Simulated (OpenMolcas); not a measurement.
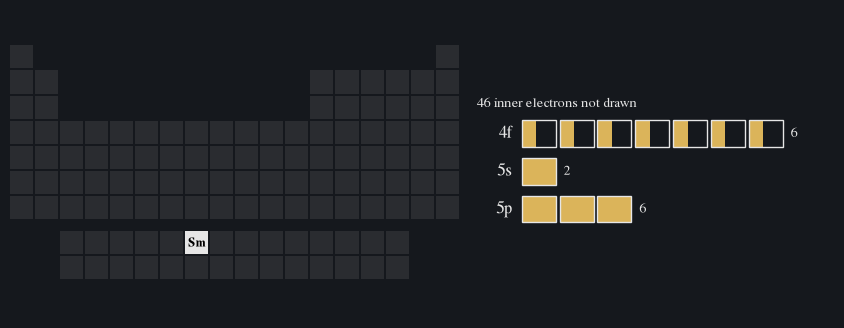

Left, the place of samarium in the periodic table; right, the outer shells of the leading configuration of the lowest level: a box for each of the 2l + 1 orbitals, shaded by the share of the shell that is filled, with the electron count at the right.

Sm²⁺: multiconfigurational calculation (part 1 of 2)

- system: Sm²⁺, among 6 point charges of −0.5 e at 3.04 Å, trigonal antiprism (D3d), axial distortion 0.94, whose field is part of the energies.
- method: state-averaged CASSCF, active space 6 electrons in the shell 4f, basis ANO-RCC-VDZP, DKH2 scalar Hamiltonian, spin-orbit coupling by RASSI with atomic mean-field integrals (OpenMolcas)

### Output (extracts)
```
--- SEWARD ---
Basis set label: SM.ANO-RCC...7S6P4D2F1G.

      Electronic valence basis set:
      ------------------
      Associated Effective Charge  62.000000 au
      Associated Actual Charge     62.000000 au
      Nuclear Model: Point charge

      Shell  nPrim  nBasis  Cartesian Spherical Contaminant
         s      25       7        X
         p      22       6        X
         d      15       4                 X
         f      11       2                 X
         g       4       1                 X
                  Relativistic Douglas-Kroll-Hess integrals:
                    - DKH order of Hamiltonian: 2
                    - DKH order of Properties : 0
                  Atomic mean-field integrals
--- RASSCF ---
Wave function specifications:
      -----------------------------

      Number of closed shell electrons          54
      Number of electrons in active shells       6
      Max number of holes in RAS1 space          0
      Max nr of electrons in RAS3 space          0
      Number of inactive orbitals               27
      Number of active orbitals                  7
      Number of secondary orbitals              34
      Spin quantum number                      3.0
      State symmetry                             1
Orbital specifications:
      -----------------------

      Symmetry species                           1   2
                                                ag  au
      Frozen orbitals                            0   0
      Inactive orbitals                         15  12
      Active orbitals                            0   7
      RAS1 orbitals                              0   0
      RAS2 orbitals                              0   7
      RAS3 orbitals                              0   0
      Secondary orbitals                        21  13
      Deleted orbitals                           0   0
      Number of basis functions                 36  32
      Number of CSFs                             7
      Number of root(s) required                 7
      Iter CI   SX   CI       RASSCF       Energy    max ROT     max BLB   max BLB  Level Ln srch  Step   QN
          iter iter root      energy       change     param      element    value   shift minimum  type update
 Nr of preliminary CI iterations:   1
      Total energies have been shifted. Add               -10000.00 au
        1   1    8    0  -418.91687064    0.00E+00  -2.56E-02   10  23 2  5.75E-02*  0.48   0.00    SX    NO
        2   1    7    0  -418.92093254   -4.06E-03* -1.73E-02    7  23 2  3.95E-02*  0.38   0.00    SX    NO
        3   1    7    0  -418.92237305   -1.44E-03* -1.32E-02   12  25 1  2.80E-02*  0.46   0.00    SX    NO
        4   1    7    0  -418.92322969   -8.57E-04* -9.39E-03   14  27 1 -2.07E-02*  0.40   0.00    SX    NO
        5   1    7    0  -418.92362721   -3.98E-04*  3.92E-03   12  25 1  1.50E-02*  0.44   0.57    LS   YES
        6   1    6    0  -418.92411906   -4.92E-04*  1.97E-04   10  23 2  5.81E-04*  0.42   1.02    QN   YES
        7   1    5    0  -418.92412001   -9.50E-07*  1.24E-04   12  22 2  2.86E-04*  0.42   1.32    QN   YES
        8   1    4    0  -418.92412012   -1.08E-07*  1.26E-05   12  22 2  3.50E-05   0.42   1.07    QN   YES
        9   1    3    0  -418.92412012   -1.40E-09  -8.55E-07   12  25 2 -3.22E-06   0.42   1.08    QN   YES
      Convergence after  9 iterations
       10   1    3    0  -418.92412012    5.46E-12  -8.55E-07   15  16 1 -7.23E-07   0.42   1.08    QN   YES
      Natural orbitals and occupation numbers for root  1
      sym 2:   1.000000   1.000000   0.000000   1.000000   1.000000   1.000000   1.000000
      Natural orbitals and occupation numbers for root  2
      sym 2:   1.000000   1.000000   1.000000   1.000000  -0.000000   1.000000   1.000000
      Natural orbitals and occupation numbers for root  3
      sym 2:   1.000000   1.000000   1.000000  -0.000000   1.000000   1.000000   1.000000
::    RASSCF root number  1 Total energy: -10418.92434465
::    RASSCF root number  2 Total energy: -10418.92434465
::    RASSCF root number  3 Total energy: -10418.92434211
::    RASSCF root number  4 Total energy: -10418.92418369
::    RASSCF root number  5 Total energy: -10418.92418369
::    RASSCF root number  6 Total energy: -10418.92374210
::    RASSCF root number  7 Total energy: -10418.92369995
--- RASSCF ---
Wave function specifications:
      -----------------------------

      Number of closed shell electrons          54
      Number of electrons in active shells       6
      Max number of holes in RAS1 space          0
      Max nr of electrons in RAS3 space          0
      Number of inactive orbitals               27
      Number of active orbitals                  7
      Number of secondary orbitals              34
      Spin quantum number                      2.0
      State symmetry                             1
Orbital specifications:
      -----------------------

      Symmetry species                           1   2
                                                ag  au
      Frozen orbitals                            0   0
      Inactive orbitals                         15  12
      Active orbitals                            0   7
      RAS1 orbitals                              0   0
      RAS2 orbitals                              0   7
      RAS3 orbitals                              0   0
      Secondary orbitals                        21  13
      Deleted orbitals                           0   0
      Number of basis functions                 36  32
      Number of CSFs                           140
      Number of root(s) required               140
      Iter CI   SX   CI       RASSCF       Energy    max ROT     max BLB   max BLB  Level Ln srch  Step   QN
          iter iter root      energy       change     param      element    value   shift minimum  type update
 Nr of preliminary CI iterations:   1
        1   1    0    0-10418.72387999    0.00E+00   0.00E+00   15  28 2 -1.77E-02*  0.00   0.00    SX    NO
      Natural orbitals and occupation numbers for root  1
      sym 2:   0.951459   0.820746   0.815758   0.823823   0.815757   0.820746   0.951710
      Natural orbitals and occupation numbers for root  2
      sym 2:   0.841940   0.948580   0.800942   0.807359   0.820036   0.949221   0.831922
      Natural orbitals and occupation numbers for root  3
      sym 2:   0.924824   0.777901   0.910637   0.778019   0.880569   0.818779   0.909271
::    RASSCF root number  1 Total energy: -10418.82551688
::    RASSCF root number  2 Total energy: -10418.82545500
::    RASSCF root number  3 Total energy: -10418.82545500
::    RASSCF root number  4 Total energy: -10418.82537237
::    RASSCF root number  5 Total energy: -10418.82537237
::    RASSCF root number  6 Total energy: -10418.81116506
::    RASSCF root number  7 Total energy: -10418.81116506
::    RASSCF root number  8 Total energy: -10418.81110075
::    RASSCF root number  9 Total energy: -10418.81109045
::    RASSCF root number 10 Total energy: -10418.81109045
::    RASSCF root number 11 Total energy: -10418.81103444
::    RASSCF root number 12 Total energy: -10418.81103444
::    RASSCF root number 13 Total energy: -10418.81102141
::    RASSCF root number 14 Total energy: -10418.81096104
::    RASSCF root number 15 Total energy: -10418.81096104
::    RASSCF root number 16 Total energy: -10418.81093799
::    RASSCF root number 17 Total energy: -10418.81075951
::    RASSCF root number 18 Total energy: -10418.81075951
::    RASSCF root number 19 Total energy: -10418.81075363
::    RASSCF root number 20 Total energy: -10418.81074623
::    RASSCF root number 21 Total energy: -10418.81074623
::    RASSCF root number 22 Total energy: -10418.81073461
::    RASSCF root number 23 Total energy: -10418.80595485
::    RASSCF root number 24 Total energy: -10418.80593774
::    RASSCF root number 25 Total energy: -10418.80593774
::    RASSCF root number 26 Total energy: -10418.80589859
::    RASSCF root number 27 Total energy: -10418.80589859
::    RASSCF root number 28 Total energy: -10418.80586017
::    RASSCF root number 29 Total energy: -10418.80579148
::    RASSCF root number 30 Total energy: -10418.80563013
--- RASSCF ---
Wave function specifications:
      -----------------------------

      Number of closed shell electrons          54
      Number of electrons in active shells       6
      Max number of holes in RAS1 space          0
      Max nr of electrons in RAS3 space          0
      Number of inactive orbitals               27
      Number of active orbitals                  7
      Number of secondary orbitals              34
      Spin quantum number                      1.0
      State symmetry                             1
Orbital specifications:
      -----------------------

      Symmetry species                           1   2
                                                ag  au
      Frozen orbitals                            0   0
      Inactive orbitals                         15  12
      Active orbitals                            0   7
      RAS1 orbitals                              0   0
      RAS2 orbitals                              0   7
      RAS3 orbitals                              0   0
      Secondary orbitals                        21  13
      Deleted orbitals                           0   0
      Number of basis functions                 36  32
      Number of CSFs                           588
      Number of root(s) required               162
      Iter CI   SX   CI       RASSCF       Energy    max ROT     max BLB   max BLB  Level Ln srch  Step   QN
          iter iter root      energy       change     param      element    value   shift minimum  type update
 Nr of preliminary CI iterations:   1
        1   1    0    0-10418.71756944    0.00E+00   0.00E+00   19  32 2 -1.88E-02*  0.00   0.00    SX    NO
      Natural orbitals and occupation numbers for root  1
      sym 2:   0.851410   0.856834   0.864145   0.861619   0.851735   0.854517   0.859740
      Natural orbitals and occupation numbers for root  2
      sym 2:   0.850218   0.864163   0.857838   0.853748   0.854118   0.862269   0.857645
      Natural orbitals and occupation numbers for root  3
      sym 2:   0.865258   0.857249   0.851666   0.849263   0.851666   0.857249   0.867650
::    RASSCF root number  1 Total energy: -10418.74196864
::    RASSCF root number  2 Total energy: -10418.74196864
::    RASSCF root number  3 Total energy: -10418.74196270
::    RASSCF root number  4 Total energy: -10418.73690779
::    RASSCF root number  5 Total energy: -10418.73690779
::    RASSCF root number  6 Total energy: -10418.73689608
::    RASSCF root number  7 Total energy: -10418.73689608
::    RASSCF root number  8 Total energy: -10418.73686444
::    RASSCF root number  9 Total energy: -10418.73686444
::    RASSCF root number 10 Total energy: -10418.73682308
::    RASSCF root number 11 Total energy: -10418.73682308
::    RASSCF root number 12 Total energy: -10418.73677753
::    RASSCF root number 13 Total energy: -10418.73677753
::    RASSCF root number 14 Total energy: -10418.73673115
::    RASSCF root number 15 Total energy: -10418.73672969
::    RASSCF root number 16 Total energy: -10418.73668455
::    RASSCF root number 17 Total energy: -10418.73668455
::    RASSCF root number 18 Total energy: -10418.73664358
::    RASSCF root number 19 Total energy: -10418.73664358
::    RASSCF root number 20 Total energy: -10418.73661958
::    RASSCF root number 21 Total energy: -10418.73658693
::    RASSCF root number 22 Total energy: -10418.73657156
::    RASSCF root number 23 Total energy: -10418.73657156
::    RASSCF root number 24 Total energy: -10418.73655588
::    RASSCF root number 25 Total energy: -10418.73655588
::    RASSCF root number 26 Total energy: -10418.73655031
::    RASSCF root number 27 Total energy: -10418.73300379
::    RASSCF root number 28 Total energy: -10418.73300332
::    RASSCF root number 29 Total energy: -10418.73295661
::    RASSCF root number 30 Total energy: -10418.73295661
--- RASSCF ---
Wave function specifications:
      -----------------------------

      Number of closed shell electrons          54
      Number of electrons in active shells       6
      Max number of holes in RAS1 space          0
      Max nr of electrons in RAS3 space          0
      Number of inactive orbitals               27
      Number of active orbitals                  7
      Number of secondary orbitals              34
      Spin quantum number                      0.0
      State symmetry                             1
Orbital specifications:
      -----------------------

      Symmetry species                           1   2
                                                ag  au
      Frozen orbitals                            0   0
      Inactive orbitals                         15  12
      Active orbitals                            0   7
      RAS1 orbitals                              0   0
      RAS2 orbitals                              0   7
      RAS3 orbitals                              0   0
      Secondary orbitals                        21  13
      Deleted orbitals                           0   0
      Number of basis functions                 36  32
      Number of CSFs                           490
      Number of root(s) required               162
      Iter CI   SX   CI       RASSCF       Energy    max ROT     max BLB   max BLB  Level Ln srch  Step   QN
          iter iter root      energy       change     param      element    value   shift minimum  type update
 Nr of preliminary CI iterations:   1
        1   1    0    0-10418.67040995    0.00E+00   0.00E+00   15  28 2 -2.29E-02*  0.00   0.00    SX    NO
      Natural orbitals and occupation numbers for root  1
      sym 2:   0.859090   0.853964   0.859090   0.855909   0.853964   0.857788   0.860196
      Natural orbitals and occupation numbers for root  2
      sym 2:   1.042838   1.042812   0.484569   0.947288   0.484532   0.989395   1.008566
      Natural orbitals and occupation numbers for root  3
      sym 2:   1.042813   1.042837   0.484536   0.947288   0.484564   0.989395   1.008566
::    RASSCF root number  1 Total energy: -10418.70422682
::    RASSCF root number  2 Total energy: -10418.70028555
::    RASSCF root number  3 Total energy: -10418.70028555
::    RASSCF root number  4 Total energy: -10418.70028128
::    RASSCF root number  5 Total energy: -10418.70028128
::    RASSCF root number  6 Total energy: -10418.70027230
::    RASSCF root number  7 Total energy: -10418.70027230
::    RASSCF root number  8 Total energy: -10418.70020531
::    RASSCF root number  9 Total energy: -10418.70020530
::    RASSCF root number 10 Total energy: -10418.70015839
::    RASSCF root number 11 Total energy: -10418.70015839
::    RASSCF root number 12 Total energy: -10418.70010499
::    RASSCF root number 13 Total energy: -10418.70010499
::    RASSCF root number 14 Total energy: -10418.70004830
::    RASSCF root number 15 Total energy: -10418.70004780
::    RASSCF root number 16 Total energy: -10418.69999333
::    RASSCF root number 17 Total energy: -10418.69999333
::    RASSCF root number 18 Total energy: -10418.69994380
::    RASSCF root number 19 Total energy: -10418.69994380
::    RASSCF root number 20 Total energy: -10418.69990426
::    RASSCF root number 21 Total energy: -10418.69989922
::    RASSCF root number 22 Total energy: -10418.69986963
::    RASSCF root number 23 Total energy: -10418.69986963
::    RASSCF root number 24 Total energy: -10418.69984958
::    RASSCF root number 25 Total energy: -10418.69984958
::    RASSCF root number 26 Total energy: -10418.69984273
::    RASSCF root number 27 Total energy: -10418.69491697
::    RASSCF root number 28 Total energy: -10418.69491697
::    RASSCF root number 29 Total energy: -10418.69485182
::    RASSCF root number 30 Total energy: -10418.69485159
```

(Continued in part 2.) Outcome of the run: converged.

Timing: the OpenMolcas run behind this took 87 s (wall time) on one thread of Arm Neoverse V2. Command: `OMP_NUM_THREADS=1 MOLCAS_MEM=2252 MOLCAS_PROJECT=a pymolcas a.inp > a.log`. The host was shared, so the time is rough.
